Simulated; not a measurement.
# C3H5N: single points with varied inputs, part 2 of 2

Gaussian basis; the settings change from run to run.

**7. r2SCAN50/STO-3G**

Set apart from the defaults: D3(BJ) with three-body dispersion, the search for lower states set to off.

Contents of in.yaml:

```yaml
crystal:
  periodic: [false, false, false]
  atoms:
    - {symbol: C, position_ang: [1.310959, -0.223981, 0.032980]}
    - {symbol: C, position_ang: [0.303990, 0.639849, -0.034556]}
    - {symbol: C, position_ang: [-1.104041, 0.252171, -0.220916]}
    - {symbol: N, position_ang: [-1.671961, -0.812572, 0.164721]}
    - {symbol: H, position_ang: [2.333238, 0.106922, 0.168949]}
    - {symbol: H, position_ang: [1.149587, -1.293122, -0.064993]}
    - {symbol: H, position_ang: [0.505652, 1.707241, 0.008814]}
    - {symbol: H, position_ang: [-1.725449, 0.979280, -0.752120]}
    - {symbol: H, position_ang: [-1.013575, -1.401988, 0.680022]}
basis:
  gaussian: {orbitals: STO-3G}
hamiltonian: {xc: {name: r2SCAN50}, dispersion: d3bjatm}
scf: {lower_state_search: off}
output: {forces: true}
```

Run with:

```
dft run in.yaml --threads 2 --pin off --events-out ev --progress --plain --max-ram 4352MiB
```

Log (excerpt; [...] marks lines left out):

```text
Functional definition: r2SCAN50
  name "r2SCAN50"
  cite "Bursch, Neugebauer, Ehlert & Grimme, J. Chem. Phys. 156, 134105 (2022) doi:10.1063/5.0086040"
  cite "Furness, Kaplan, Ning, Perdew & Sun, J. Phys. Chem. Lett. 11, 8208 (2020) doi:10.1021/acs.jpclett.0c02405"
  cite "Furness, Kaplan, Ning, Perdew & Sun, J. Phys. Chem. Lett. 11, 9248 (2020) doi:10.1021/acs.jpclett.0c03077"
  parent r2scan
[...]
343 factors; integrals over basis functions are off by at most 4.0e-5 eV
[...]
mean field -4618.85468611 eV, -169.7397789422 hartree, gradient 1.7e-6 eV, S^2 0.000000; 0 other end points of the search recorded, 0 dependent functions left out
[...]
reference -4618.85468908 eV, -169.7397790514 hartree; 15, 15 occupied and 10, 10 virtual orbitals, 343 factors
Total energy: -4618.90709416 eV, -169.7417049026 hartree
Atom 0 at     1.310959    -0.223981     0.032980 Å, force    -0.547902     0.339677    -0.007499 eV/Å
Atom 1 at     0.303990     0.639849    -0.034556 Å, force     1.205009    -0.045861     0.034440 eV/Å
Atom 2 at    -1.104041     0.252171    -0.220916 Å, force     0.282367     1.238973    -0.560598 eV/Å
Atom 3 at    -1.671961    -0.812572     0.164721 Å, force    -2.354516    -0.716172    -0.253411 eV/Å
Atom 4 at     2.333238     0.106922     0.168949 Å, force     0.064898    -0.031018    -0.019754 eV/Å
Atom 5 at     1.149587    -1.293122    -0.064993 Å, force     0.034541    -0.007679     0.074950 eV/Å
Atom 6 at     0.505652     1.707241     0.008814 Å, force    -0.015638     0.010715     0.030663 eV/Å
Atom 7 at    -1.725449     0.979280    -0.752120 Å, force    -0.001957     0.058658    -0.026173 eV/Å
Atom 8 at    -1.013575    -1.401988     0.680022 Å, force     1.333198    -0.847293     0.727381 eV/Å
Dipole moment:     0.423536     0.127326     0.041671 e Å
Checks for a lower state left out: stability, starts, cluster_reference, orbital_swaps, neighbouring_geometries, increment
```

It took 1.1 s on 2 threads of Arm Neoverse V1, shared host.

Largest force 2.474 eV/Å, dipole 2.13 D.

**8. r2SCAN0/x2c-TZVPPall**

Set apart from the defaults: D4 dispersion.

Changes to in.yaml since step 7:

```diff
@@ -13,5 +13,4 @@
 basis:
-  gaussian: {orbitals: STO-3G}
-hamiltonian: {xc: {name: r2SCAN50}, dispersion: d3bjatm}
-scf: {lower_state_search: off}
+  gaussian: {orbitals: x2c-TZVPPall}
+hamiltonian: {xc: {name: r2SCAN0}, dispersion: d4}
 output: {forces: true}
```

The command is unchanged.

Log (excerpt; [...] marks lines left out):

```text
Functional definition: r2SCAN0
  name "r2SCAN0"
  cite "Bursch, Neugebauer, Ehlert & Grimme, J. Chem. Phys. 156, 134105 (2022) doi:10.1063/5.0086040"
  cite "Furness, Kaplan, Ning, Perdew & Sun, J. Phys. Chem. Lett. 11, 8208 (2020) doi:10.1021/acs.jpclett.0c02405"
  cite "Furness, Kaplan, Ning, Perdew & Sun, J. Phys. Chem. Lett. 11, 9248 (2020) doi:10.1021/acs.jpclett.0c03077"
  parent r2scan
[...]
990 factors; their error is unknown
[...]
mean field -4681.52625116 eV, -172.0429164776 hartree, gradient 3.1e-5 eV, S^2 0.000000; 0 other end points of the search recorded, 0 dependent functions left out
[...]
reference -4681.52625914 eV, -172.0429167710 hartree; 15, 15 occupied and 179, 179 virtual orbitals, 990 factors
Total energy: -4681.56600692 eV, -172.0443774749 hartree
Relativity: scalar
Atom 0 at     1.310959    -0.223981     0.032980 Å, force    -0.057133     0.040598    -0.004557 eV/Å
Atom 1 at     0.303990     0.639849    -0.034556 Å, force     0.148463    -0.026493     0.018996 eV/Å
Atom 2 at    -1.104041     0.252171    -0.220916 Å, force    -0.144729    -0.152878     0.024382 eV/Å
Atom 3 at    -1.671961    -0.812572     0.164721 Å, force     0.303189     0.142134     0.015758 eV/Å
Atom 4 at     2.333238     0.106922     0.168949 Å, force    -0.185818    -0.046886    -0.026035 eV/Å
Atom 5 at     1.149587    -1.293122    -0.064993 Å, force     0.008533     0.189445     0.015871 eV/Å
Atom 6 at     0.505652     1.707241     0.008814 Å, force    -0.032308    -0.183673    -0.009651 eV/Å
Atom 7 at    -1.725449     0.979280    -0.752120 Å, force     0.103269    -0.123033     0.094061 eV/Å
Atom 8 at    -1.013575    -1.401988     0.680022 Å, force    -0.143467     0.160787    -0.128826 eV/Å
Dipole moment:     0.490421     0.195821     0.018163 e Å
```

It took 6.5 s on 2 threads of Arm Neoverse V1, shared host.

Largest force 0.335 eV/Å, dipole 2.54 D.

**9. LC-wPBE/cc-pVTZ**

This run has high accuracy.

Changes to in.yaml since step 8:

```diff
@@ -13,4 +13,5 @@
 basis:
-  gaussian: {orbitals: x2c-TZVPPall}
-hamiltonian: {xc: {name: r2SCAN0}, dispersion: d4}
+  gaussian: {orbitals: cc-pVTZ}
+hamiltonian: {xc: {name: LC-wPBE}}
+accuracy: high
 output: {forces: true}
```

Same command.

Log (excerpt; [...] marks lines left out):

```text
Functional definition: LC-wPBE
  name "LC-wPBE"
  cite "Vydrov & Scuseria, J. Chem. Phys. 125, 234109 (2006) doi:10.1063/1.2409292"
  cite "Heyd & Scuseria, J. Chem. Phys. 120, 7274 (2004) doi:10.1063/1.1668634"
  cite "Ernzerhof & Perdew, J. Chem. Phys. 109, 3313 (1998) doi:10.1063/1.476928"
  cite "Perdew, Burke & Ernzerhof, Phys. Rev. Lett. 77, 3865 (1996) doi:10.1103/PhysRevLett.77.3865"
  parent pbe
[...]
3411 factors; integrals over basis functions are off by at most 3.2e-9 eV
599 factors; integrals over basis functions are off by at most 2.6e-9 eV
[...]
mean field -4679.45713225 eV, -171.9668777603 hartree, gradient 2.8e-8 eV, S^2 0.000000; 0 other end points of the search recorded, 0 dependent functions left out
[...]
reference -4679.45713225 eV, -171.9668777603 hartree; 15, 15 occupied and 175, 175 virtual orbitals, 3411 factors
Total energy: -4679.45713225 eV, -171.9668777603 hartree
Atom 0 at     1.310959    -0.223981     0.032980 Å, force    -0.322298     0.227755    -0.028957 eV/Å
Atom 1 at     0.303990     0.639849    -0.034556 Å, force     0.493635    -0.208996     0.056286 eV/Å
Atom 2 at    -1.104041     0.252171    -0.220916 Å, force    -0.366604    -0.279400     0.027349 eV/Å
Atom 3 at    -1.671961    -0.812572     0.164721 Å, force     0.277581     0.255159    -0.034031 eV/Å
Atom 4 at     2.333238     0.106922     0.168949 Å, force    -0.042147     0.005013    -0.009327 eV/Å
Atom 5 at     1.149587    -1.293122    -0.064993 Å, force    -0.011778     0.049541     0.008299 eV/Å
Atom 6 at     0.505652     1.707241     0.008814 Å, force    -0.010831    -0.068790     0.021035 eV/Å
Atom 7 at    -1.725449     0.979280    -0.752120 Å, force     0.035429    -0.056857     0.021885 eV/Å
Atom 8 at    -1.013575    -1.401988     0.680022 Å, force    -0.052987     0.076575    -0.062540 eV/Å
Dipole moment:     0.482878     0.193212     0.018949 e Å
```

It took 19 s on 2 threads of Arm Neoverse V1, shared host; peak memory 0.99 GiB.

Largest force 0.539 eV/Å, dipole 2.50 D.

**10. wB97M-V/ANO-RCC-VTZP**

Options: high accuracy.

Changes to in.yaml since step 9:

```diff
@@ -13,5 +13,4 @@
 basis:
-  gaussian: {orbitals: cc-pVTZ}
-hamiltonian: {xc: {name: LC-wPBE}}
+  gaussian: {orbitals: ANO-RCC-VTZP}
+hamiltonian: {xc: {name: wB97M-V}}
 accuracy: high
-output: {forces: true}
```

The command is unchanged.

Log (excerpt; [...] marks lines left out):

```text
Functional definition: wB97M-V
  name "wB97M-V"
  cite "Mardirossian & Head-Gordon, J. Chem. Phys. 144, 214110 (2016) doi:10.1063/1.4952647"
  cite "Becke, J. Chem. Phys. 107, 8554 (1997) doi:10.1063/1.475007"
  cite "Vydrov & Van Voorhis, J. Chem. Phys. 133, 244103 (2010) doi:10.1063/1.3521275"
  # Of w^i u^j: cxij and so on, Table III.
[...]
  gx(w, u) = 1 - cx + cx01*u + cx10*w
  gss(w, u) = css00 + css04*u^4 + css10*w + css20*w^2 + css43*w^4*u^3
  gos(w, u) = cos00 + cos10*w + (cos20 + cos21*u)*w^2 + (cos60 + cos61*u)*w^6
[...]
      + integral(e_c_pw_mod_opposite_spin*gos(b97_w_opposite, b97_u_opposite)) + vv10(b, c)
3635 factors; integrals over basis functions are off by at most 3.1e-9 eV
522 factors; integrals over basis functions are off by at most 1.8e-9 eV
[...]
mean field -4683.03501851 eV, -172.0983626551 hartree, gradient 1.6e-8 eV, S^2 0.000000; 0 other end points of the search recorded, 0 dependent functions left out
reference -4683.03502694 eV, -172.0983629649 hartree; 15, 15 occupied and 175, 175 virtual orbitals, 3635 factors
Total energy: -4683.03502694 eV, -172.0983629649 hartree
Relativity: scalar
```

Wall time 2 min (2 threads of Arm Neoverse V1, shared host); peak memory 1.5 GiB.

**11. All runs side by side**

| level | charge | multiplicity | geometry | functions | energy (eV) | time |
| --- | --- | --- | --- | --- | --- | --- |
| PBE0-DH/STO-3G | -1 | 2 | relaxed | 25 | -4610.641 | 3.9 s |
| SPW92/aug-cc-pVDZ | 0 | 1 | shaken | 137 | -4639.035 | 1.6 s |
| RPBE/x2c-TZVPPall | 0 | 1 | relaxed | 194 | -4685.429 | 2.6 s |
| PBE-QIDH/aug-cc-pVDZ | -1 | 2 | shaken | 137 | -4673.307 | 15 s |
| wB97X/def2-TZVP | 0 | 1 | shaken | 154 | -4674.931 | 25 s |
| r2SCAN50/STO-3G | 0 | 1 | relaxed | 25 | -4618.907 | 1.1 s |
| r2SCAN0/x2c-TZVPPall | 0 | 1 | relaxed | 194 | -4681.566 | 6.5 s |
| LC-wPBE/cc-pVTZ | 0 | 1 | relaxed | 190 | -4679.457 | 19 s |
| wB97M-V/ANO-RCC-VTZP | 0 | 1 | relaxed | 190 | -4683.035 | 2 min |

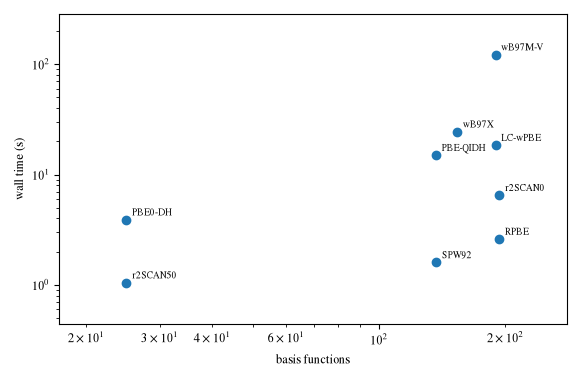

Wall time against the number of basis functions (shared host).

**12. Results**

The summary covers parts 1 to 2.

```
                                         quantity                        value
                                             runs                            9
                                         quickest       r2SCAN50/STO-3G, 1.1 s
                                          slowest  wB97M-V/ANO-RCC-VTZP, 2 min
spread of total energies, same state and geometry                      66.5 eV
                  dipole, same state and geometry               2.13 to 2.54 D
```

**Reading.** wB97M-V/ANO-RCC-VTZP took 117 times as long as r2SCAN50/STO-3G. The jobs differ in tasks and options as well as level. The totals spread over 67 eV; they can't be compared across methods or bases. At the PBE0-D4/def2-TZVP geometry and in the same state, runs without warnings or point charges leave forces up to 2.47 eV/Å (r2SCAN50/STO-3G), against 4.6 eV/Å where the atoms were moved. At that geometry and state the dipole changes by 19 % between the lowest and highest value.
